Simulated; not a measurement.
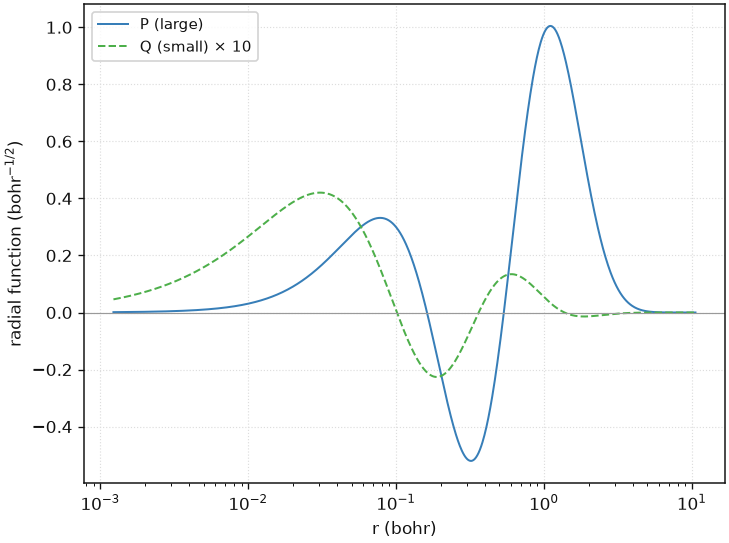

System: the Nb⁺ ion, configuration [Kr] 4d3 5s1 (4d3/2: 3). All numbers are computed, not measured: Dirac Kohn-Sham, PBE, spin-unpolarised, spherical densities, finite nucleus (the in-house radial solver).

The plot shows the large and small radial components of one occupied spinor.

**Which spinor (n, l, j) is it?**

It is 4p1/2. The spinor has κ = 1: the large component has l = 1 and 2 radial nodes (r = 0.162 and 0.535 bohr), the small one has l = 0. The small component carries 0.022 % of the norm; ⟨r⟩ = 1.27 bohr and the eigenvalue is −45.1 eV. The nodes of P give n − l − 1 and its extent picks the shell; Q has as many nodes as P for κ < 0 and one more for κ > 0.

Time and hardware: the run behind this took 0.17 s on one thread (processor not recorded).
